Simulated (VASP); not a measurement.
# MnCO3 (Rhodochrosite): cell size against the level of theory, part 2 of 4

Which functional gives the lattice of MnCO3 (Rhodochrosite) as experiment finds it, and is a dearer one worth its cost? The start is a cell from a database of measured crystal structures.

VASP 6.6.1, plane waves and PAW; the level of theory is named at each step.

Still holding for the runs below: The magnetic state follows from one typed start and may not be the lowest. The valence top and the conduction bottom belong to opposite spins.

So far: Starting point; Relaxation with LDA.

## Step 2: Relaxation with LDA (continued)

Level of this step: LDA, spin-polarised from a ferromagnetic start; plane waves and PAW (Mn_pv, C, O) (VASP).

Spin moment in the PAW sphere by atom:

| atom | spin moment in the PAW sphere (μB) |
| --- | --- |
| Mn1 | 4.44 |
| Mn2 | 4.44 |
| C3 | 0.05 |
| C4 | 0.05 |
| O5 | 0.07 |
| O6 | 0.07 |
| O7 | 0.07 |
| O8 | 0.07 |
| O9 | 0.07 |
| O10 | 0.07 |

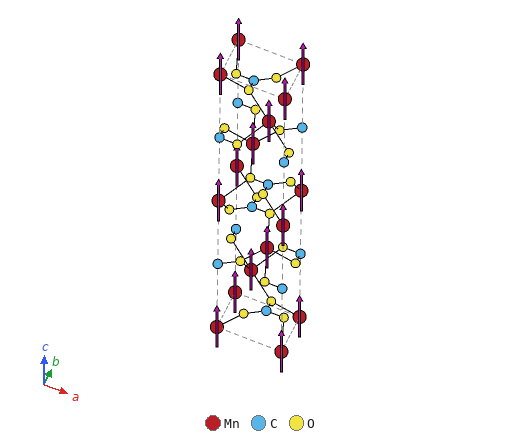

Spin moment in the PAW sphere as arrows, the longest 4.44 μB. Up and down stand for the sign. Arrows give size and sign along the axis of quantisation, drawn up and down the page. Bonds to atoms that aren't drawn are left out. Some periodic images of atoms are drawn too.

It ends with a largest force of 0.001 eV/Å and a pressure of -0.03 GPa. The volume lies -6.4 % from that of the database's start, which holds the thermal and zero-point expansion of its experiment. LDA is known to overbind. The conventional cell has a = 4.713 and c = 15.014 Å.

## Step 3: Relaxation with PBEsol

This step: PBEsol, spin-polarised from a ferromagnetic start; plane waves and PAW (Mn_pv, C, O) (VASP 6.6.1).

PBEsol restores the gradient expansion of exchange and is tuned for the cells of solids.

The input, INCAR:

```
SYSTEM = MnCO3
PREC = Accurate
ENCUT = 560
EDIFF = 1E-06
NELM = 100
ISMEAR = -1
SIGMA = 0.05
LREAL = .FALSE.
ALGO = Normal
GGA = PS
NBANDS = 55
ISPIN = 2
MAGMOM = 4 4 0 0 0 0 0 0 0 0
LASPH = .TRUE.
LMAXMIX = 4
LORBIT = 11
LWAVE = .FALSE.
LCHARG = .FALSE.
KPAR = 8
IBRION = 2
NSW = 60
ISIF = 3
EDIFFG = -0.01
```

The input, POSCAR:

```
MnCO3
1.0
    2.3865000000      4.1335392522      0.0000000000
   -2.3865000000      4.1335392522      0.0000000000
    0.0000000000     -2.7556928348      5.2140000000
Mn C O
2 2 6
Direct
    0.0000000000      0.0000000000      0.0000000000
    0.5000000000      0.5000000000      0.5000000000
    0.2500000000      0.2500000000      0.7500000000
    0.7500000000      0.7500000000      0.2500000000
    0.5195000000      0.9805000000      0.7500000000
    0.2500000000      0.5195000000      0.7500000000
    0.9805000000      0.2500000000      0.7500000000
    0.4805000000      0.0195000000      0.2500000000
    0.7500000000      0.4805000000      0.2500000000
    0.0195000000      0.7500000000      0.2500000000
```

The input, KPOINTS:

```
Automatic mesh
0
Gamma
6 6 6
0 0 0
```

PAW data sets: Mn_pv, C and O (PBE family, release 64).

Run with:

```
$ mpirun -np 8 vasp_std
```

Output:

```text
[banner, memory and clock lines left out]
running    8 mpi-ranks, on    1 nodes
 distrk:  each k-point on    1 cores,    8 groups
 distr:  one band on    1 cores,    1 groups

 POSCAR found type information on POSCAR MnC O
 POSCAR found :  3 types and      10 ions
 [... a notice as in an earlier step ...]

 [... a notice as in an earlier step ...]

 LDA part: xc-table for (Slater+PW92), standard interpolation
 POSCAR, INCAR and KPOINTS ok, starting setup
 FFT: planning ... GRIDC
 FFT: planning ... GRID_SOFT
 FFT: planning ... GRID
 WAVECAR not read
 entering main loop
       N       E                     dE             d eps       ncg     rms          rms(c)
DAV:   1     0.808276534898E+03    0.80828E+03   -0.37948E+04  7200   0.147E+03
DAV:   2    -0.797511951324E+01   -0.81625E+03   -0.75433E+03  7139   0.427E+02
DAV:   3    -0.895172328042E+02   -0.81542E+02   -0.79285E+02  8154   0.148E+02
DAV:   4    -0.914075491446E+02   -0.18903E+01   -0.18692E+01  8296   0.230E+01
DAV:   5    -0.914384555846E+02   -0.30906E-01   -0.30863E-01  9113   0.288E+00    0.231E+01
DAV:   6    -0.843200923801E+02    0.71184E+01   -0.27373E+01  9369   0.359E+01    0.221E+01
DAV:   7    -0.841319123548E+02    0.18818E+00   -0.40554E+00  7883   0.158E+01    0.133E+01
DAV:   8    -0.841094728195E+02    0.22440E-01   -0.33130E-01  8513   0.346E+00    0.705E+00
DAV:   9    -0.840708986924E+02    0.38574E-01   -0.98002E-02  8096   0.189E+00    0.986E-01
DAV:  10    -0.840745219703E+02   -0.36233E-02   -0.18282E-02  7923   0.903E-01    0.347E-01
DAV:  11    -0.840752386828E+02   -0.71671E-03   -0.20370E-03  8122   0.255E-01    0.132E-01
DAV:  12    -0.840754018691E+02   -0.16319E-03   -0.16752E-04  8242   0.737E-02    0.397E-02
DAV:  13    -0.840754549224E+02   -0.53053E-04   -0.27492E-05  8020   0.288E-02    0.226E-02
DAV:  14    -0.840754629735E+02   -0.80511E-05   -0.62877E-06  8005   0.132E-02    0.101E-02
DAV:  15    -0.840754647781E+02   -0.18046E-05   -0.21790E-06  6692   0.648E-03    0.343E-03
DAV:  16    -0.840754649135E+02   -0.13544E-06   -0.19152E-07  4996   0.249E-03
   1 F= -.84075465E+02 E0= -.84075465E+02  d E =-.840755E+02  mag=    10.0000
 curvature:   0.00 expect dE= 0.000E+00 dE for cont linesearch  0.000E+00
 trial: gam= 0.00000 g(F)=  0.144E+00 g(S)=  0.260E-01 ort = 0.000E+00 (trialstep = 0.100E+01)
 search vector abs. value=  0.170E+00
 bond charge predicted
       N       E                     dE             d eps       ncg     rms          rms(c)
DAV:   1    -0.839166527453E+02    0.15881E+00   -0.39577E+01  7096   0.290E+01    0.301E+00
DAV:   2    -0.839470367133E+02   -0.30384E-01   -0.14478E+00  8624   0.705E+00    0.239E+00
DAV:   3    -0.839316738162E+02    0.15363E-01   -0.44086E-02  8288   0.129E+00    0.100E+00
DAV:   4    -0.839233998327E+02    0.82740E-02   -0.16654E-02  9193   0.757E-01    0.489E-01
DAV:   5    -0.839212892190E+02    0.21106E-02   -0.31556E-03  8555   0.326E-01    0.193E-01
DAV:   6    -0.839211373932E+02    0.15183E-03   -0.42707E-04  8370   0.110E-01    0.666E-02
DAV:   7    -0.839211335247E+02    0.38685E-05   -0.52530E-05  8369   0.434E-02    0.376E-02
DAV:   8    -0.839211364902E+02   -0.29655E-05   -0.12616E-05  8084   0.223E-02    0.117E-02
DAV:   9    -0.839211362412E+02    0.24890E-06   -0.13948E-06  6014   0.637E-03
   2 F= -.83921136E+02 E0= -.83921136E+02  d E =0.154329E+00  mag=    10.0000
[... from here on, the cycles between the ionic steps are left out ...]
   3 F= -.84096347E+02 E0= -.84096347E+02  d E =-.208819E-01  mag=    10.0000
   4 F= -.84108515E+02 E0= -.84108515E+02  d E =-.121681E-01  mag=    10.0000
   5 F= -.84109087E+02 E0= -.84109087E+02  d E =-.127404E-01  mag=    10.0000
   6 F= -.84109086E+02 E0= -.84109086E+02  d E =-.127391E-01  mag=    10.0000
   7 F= -.84109278E+02 E0= -.84109278E+02  d E =-.191677E-03  mag=    10.0000
   8 F= -.84109316E+02 E0= -.84109316E+02  d E =-.229905E-03  mag=    10.0000
   9 F= -.84109373E+02 E0= -.84109373E+02  d E =-.571531E-04  mag=    10.0000
  10 F= -.84109519E+02 E0= -.84109519E+02  d E =-.202735E-03  mag=    10.0000
  11 F= -.84109693E+02 E0= -.84109693E+02  d E =-.377291E-03  mag=    10.0000
  12 F= -.84109577E+02 E0= -.84109577E+02  d E =-.261465E-03  mag=    10.0000
 curvature:   5.62 expect dE= 0.314E-02 dE for cont linesearch  0.443E-03
 ZBRENT: bracketing found
 ZBRENT: interpolating
 opt :   0.6616  next Energy=   -84.109727 (dE=-0.411E-03)
 bond charge predicted
       N       E                     dE             d eps       ncg     rms          rms(c)
DAV:   1    -0.841110399820E+02   -0.14629E-02   -0.10759E-01  7040   0.166E+00    0.285E-01
DAV:   2    -0.841101135341E+02    0.92645E-03   -0.17734E-03  8480   0.267E-01    0.176E-01
DAV:   3    -0.841097862970E+02    0.32724E-03   -0.30070E-04  8613   0.115E-01    0.109E-01
DAV:   4    -0.841097245210E+02    0.61776E-04   -0.69115E-05  8931   0.470E-02    0.233E-02
DAV:   5    -0.841097227506E+02    0.17704E-05   -0.73827E-06  8001   0.153E-02    0.138E-02
DAV:   6    -0.841097229930E+02   -0.24248E-06   -0.97592E-07  5849   0.597E-03
  13 F= -.84109723E+02 E0= -.84109723E+02  d E =-.407139E-03  mag=    10.0000
 curvature:  -0.43 expect dE=-0.308E-04 dE for cont linesearch -0.120E-06
 trial: gam= 0.02329 g(F)=  0.202E-04 g(S)=  0.510E-04 ort =-0.428E-04 (trialstep = 0.170E+00)
 search vector abs. value=  0.728E-04
 reached required accuracy - stopping structural energy minimisation
```

The job ended after 4.7 min (8 MPI ranks of Intel Xeon 6975P-C (Granite Rapids), shared host; peak memory 4.3 GiB; 37 min of CPU time).

Parts of OUTCAR (step 3):

```text
 Found     32 irreducible k-points:

   NELECT =      70.0000    total number of electrons

 E-fermi :   5.6384

 spin component 1
 k-point     1 :       0.0000    0.0000    0.0000
  band No.  band energies     occupation
    ...
     36       3.0726      1.00000
     37       3.8351      1.00000
     38       3.8351      1.00000
     39       4.8547      1.00000
     40       4.8547      1.00000
     41       7.5140      0.00000
     42       7.6567      0.00000
     43       8.0075      0.00000
     44      12.0215      0.00000
     45      13.8079      0.00000
    ...

 k-point     2 :       0.1667    0.0000    0.0000
  band No.  band energies     occupation
    ...
     36       3.1067      1.00000
     37       3.8362      1.00000
     38       3.8986      1.00000
     39       4.7439      1.00000
     40       4.7682      1.00000
     41       7.7736      0.00000
     42       7.9946      0.00000
     43       8.1240      0.00000
     44      12.3956      0.00000
     45      13.0425      0.00000
    ...

 k-point     3 :       0.3333   -0.0000    0.0000
  band No.  band energies     occupation
    ...
     36       3.0581      1.00000
     37       3.9949      1.00000
     38       4.0996      1.00000
     39       4.5351      1.00000
     40       4.5975      1.00000
     41       8.0438      0.00000
     42       8.1378      0.00000
     43       9.1870      0.00000
     44      11.7402      0.00000
     45      12.5931      0.00000
    ...

 k-point     4 :       0.5000   -0.0000    0.0000
  band No.  band energies     occupation
    ...
     36       3.0545      1.00000
     37       4.2934      1.00000
     38       4.2934      1.00000
     39       4.3436      1.00000
     40       4.3436      1.00000
     41       8.1819      0.00000
     42       8.1819      0.00000
     43      10.4115      0.00000
     44      10.4115      0.00000
     45      12.5298      0.00000
    ...

  Total       -0.0521320     -0.0521320     -0.0716406      0.0000000      0.0000000      0.0000000
  in kB       -0.8268294     -0.8268294     -1.1362415      0.0000000      0.0000000      0.0000000
  external PRESSURE =      -0.9299667 kB  Pullay stress =       0.0000000 kB

  energy-cutoff  :      560.00
  volume of cell :      101.02
      direct lattice vectors                 reciprocal lattice vectors
     2.381538879  4.124946338  0.000000000     0.209948284  0.121213698  0.064831427
    -2.381538879  4.124946338  0.000000000    -0.209948284  0.121213698  0.064831427
     0.000000000 -2.749964225  5.141539383     0.000000000 -0.000000000  0.194494280

 POSITION                                       TOTAL-FORCE (eV/Angst)
 -----------------------------------------------------------------------------------
      0.00000      0.00000      0.00000        -0.000000     -0.000000      0.000000
      0.00000      2.74996      2.57077        -0.000000      0.000000      0.000000
      0.00000     -0.00000      3.85615        -0.000000      0.000000      0.000000
      0.00000      5.49993      1.28538        -0.000000     -0.000000     -0.000000
     -1.08617      4.12495      3.85615         0.008354      0.000000     -0.000000
     -0.64769      1.12183      3.85615        -0.004177      0.007235      0.000000
      1.73385      3.00312      3.85615        -0.004177     -0.007235     -0.000000
      1.08617      1.37498      1.28538        -0.008354      0.000000      0.000000
      0.64769      4.37810      1.28538         0.004177     -0.007235     -0.000000
     -1.73385      2.49681      1.28538         0.004177      0.007235      0.000000
 -----------------------------------------------------------------------------------
    total drift:                               -0.000000      0.000000      0.000000

  FREE ENERGIE OF THE ION-ELECTRON SYSTEM (eV)
  ---------------------------------------------------
  free  energy   TOTEN  =       -84.1097229930 eV

  energy  without entropy=      -84.1097229763  energy(sigma->0) =      -84.10972298

 total charge
# of ion       s       p       d       tot
------------------------------------------
    1        0.186   6.169   4.937  11.292
    2        0.186   6.169   4.937  11.292
    3        0.845   1.697   0.000   2.542
    4        0.845   1.697   0.000   2.542
    5        1.557   3.584   0.000   5.141
    6        1.557   3.584   0.000   5.141
    7        1.557   3.584   0.000   5.141
    8        1.557   3.584   0.000   5.141
    9        1.557   3.584   0.000   5.141
   10        1.557   3.584   0.000   5.141
--------------------------------------------------
tot         11.402  37.238   9.874  58.514

 magnetization (x)
# of ion       s       p       d       tot
------------------------------------------
    1        0.023   0.023   4.457   4.503
    2        0.023   0.023   4.457   4.503
    3        0.005   0.034   0.000   0.039
    4        0.005   0.034   0.000   0.039
    5        0.009   0.049   0.000   0.058
    6        0.009   0.049   0.000   0.058
    7        0.009   0.049   0.000   0.058
    8        0.009   0.049   0.000   0.058
    9        0.009   0.049   0.000   0.058
   10        0.009   0.049   0.000   0.058
--------------------------------------------------
tot          0.111   0.409   8.914   9.434

[... 9 parts as in an earlier step ...]

[... 9 further parts left out ...]
```

CONTCAR:

```
MnCO3
   1.00000000000000
     2.3815388786053480    4.1249463378823448    0.0000000000000000
    -2.3815388786053480    4.1249463378823448    0.0000000000000000
     0.0000000000000000   -2.7499642252548968    5.1415393825626685
  Mn              C               O
     2     2     6
Direct
     0.0000000000000000    0.0000000000000000    0.0000000000000000
     0.5000000000000000    0.5000000000000000    0.5000000000000000
     0.2500000000000000    0.2500000000000000    0.7500000000000000
     0.7500000000000000    0.7500000000000000    0.2500000000000000
     0.5219613880757951    0.9780386119242049    0.7500000000000000
     0.2499999999999996    0.5219613880757946    0.7500000000000000
     0.9780386119242054    0.2500000000000004    0.7500000000000000
     0.4780386119242047    0.0219613880757953    0.2500000000000000
     0.7500000000000004    0.4780386119242051    0.2500000000000000
     0.0219613880757949    0.7499999999999996    0.2500000000000000
```

The PAW data sets were made with PBE, which is usual practice but a small mismatch for other functionals.

Relaxation path:

| step | energy less that of the first step (eV) | largest force (eV/Å) | pressure (GPa) | volume (Å³) |
| --- | --- | --- | --- | --- |
| 1 | 0.0000 | 0.7051 | 0.42 | 102.87 |
| 2 | 0.1543 | 1.7794 | -8.41 | 103.27 |
| 3 | -0.0209 | 0.0119 | -1.98 | 102.97 |
| 4 | -0.0331 | 0.0126 | -0.47 | 101.41 |
| 5 | -0.0336 | 0.0199 | -0.01 | 100.99 |
| 6 | -0.0336 | 0.0192 | -0.06 | 101.03 |
| 7 | -0.0338 | 0.0184 | 0.07 | 101.00 |
| 8 | -0.0339 | 0.0452 | 0.18 | 100.99 |
| 9 | -0.0339 | 0.0425 | 0.15 | 100.99 |
| 10 | -0.0341 | 0.0344 | 0.10 | 101.00 |
| 11 | -0.0342 | 0.0185 | -0.03 | 101.01 |
| 12 | -0.0341 | 0.0131 | -0.26 | 101.04 |
| 13 | -0.0343 | 0.0084 | -0.09 | 101.02 |

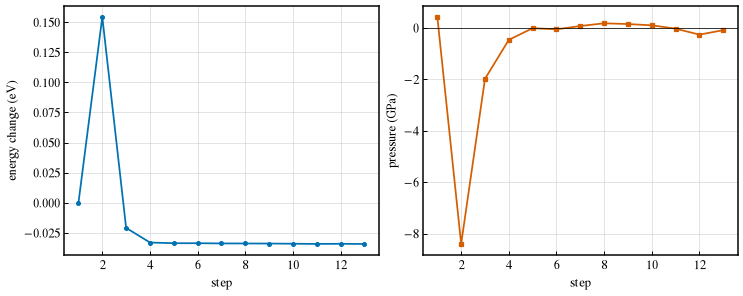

Energy and pressure along the relaxation.

| conventional cell, symmetrised | before | after | change |
| --- | --- | --- | --- |
| a (Å) | 4.773 | 4.763 | -0.2 % |
| b (Å) | 4.773 | 4.763 | -0.2 % |
| c (Å) | 15.642 | 15.425 | -1.4 % |
| volume (Å³/atom) | 10.29 | 10.10 | -1.8 % |

The atoms that moved most (Å, as changes of fractional coordinates times the final cell):

| atom | dx | dy | dz | length |
| --- | --- | --- | --- | --- |
| O5 | 0.012 | 0.000 | 0.000 | 0.012 |
| O8 | -0.012 | 0.000 | 0.000 | 0.012 |
| O7 | -0.006 | -0.010 | 0.000 | 0.012 |
| O6 | -0.006 | 0.010 | 0.000 | 0.012 |
| O9 | 0.006 | -0.010 | 0.000 | 0.012 |
| O10 | 0.006 | 0.010 | 0.000 | 0.012 |

Final coordinates:

```cif
data_structure
_symmetry_space_group_name_H-M 'P 1'
_symmetry_Int_Tables_number 1
_cell_length_a 4.7631
_cell_length_b 4.7631
_cell_length_c 5.8308
_cell_angle_alpha 114.107
_cell_angle_beta 114.107
_cell_angle_gamma 60.000
_cell_volume 101.02
loop_
_atom_site_label
_atom_site_type_symbol
_atom_site_fract_x
_atom_site_fract_y
_atom_site_fract_z
_atom_site_occupancy
Mn1 Mn 0.00000 0.00000 0.00000 1
Mn2 Mn 0.50000 0.50000 0.50000 1
C3 C 0.25000 0.25000 0.75000 1
C4 C 0.75000 0.75000 0.25000 1
O5 O 0.52196 0.97804 0.75000 1
O6 O 0.25000 0.52196 0.75000 1
O7 O 0.97804 0.25000 0.75000 1
O8 O 0.47804 0.02196 0.25000 1
O9 O 0.75000 0.47804 0.25000 1
O10 O 0.02196 0.75000 0.25000 1
```

This step gave:

* free energy (TOTEN): -84.1097 eV
* Fermi energy: 5.638 eV
* pressure: -0.09300 GPa
* least direct gap on the k-mesh, within one spin: 2.461 eV
* SCF cycles over all ionic steps: 94
* gap on the k-mesh: 1.602 eV

Spin moment in the PAW sphere by atom:

| atom | spin moment in the PAW sphere (μB) |
| --- | --- |
| Mn1 | 4.50 |
| Mn2 | 4.50 |
| C3 | 0.04 |
| C4 | 0.04 |
| O5 | 0.06 |
| O6 | 0.06 |
| O7 | 0.06 |
| O8 | 0.06 |
| O9 | 0.06 |
| O10 | 0.06 |

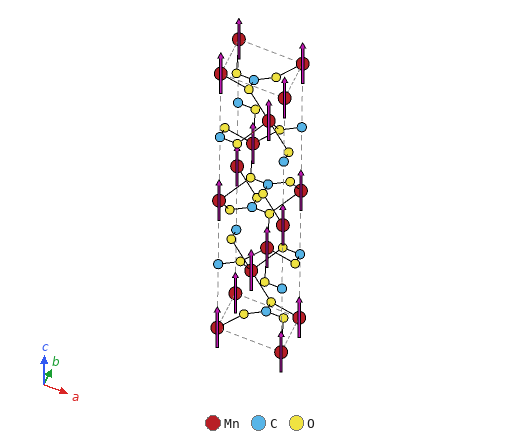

Spin moment in the PAW sphere as arrows, the longest 4.50 μB. Up and down stand for the sign. Arrows give size and sign along the axis of quantisation, drawn up and down the page. Bonds to atoms that aren't drawn are left out. Some periodic images of atoms are drawn too.

It ends at 10.10 Å³/atom, -1.8 % from the start, with -0.09 GPa left. The conventional cell has a = 4.763 and c = 15.425 Å.

[end of part 2 of 4]

[Lines on the potential files, build, host, timing and source positions are cut from VASP's logs without a mark.]

[Logs are printed without paths, hosts, clocks, repeated set-up lines and the standing remarks that a program may print on its own settings, such as how far it seeks lower states.]

[Hosts, paths, dates, database ids (printed as entryN), source tags and the programs' standing remarks are cut or masked in the printed files.]

[A measured line is paired with the nearest computed mode of its activity, which favours agreement.]

[In band tables of VASP the shares of atoms and orbitals are scaled to a sum of 1 inside the atoms' spheres.]
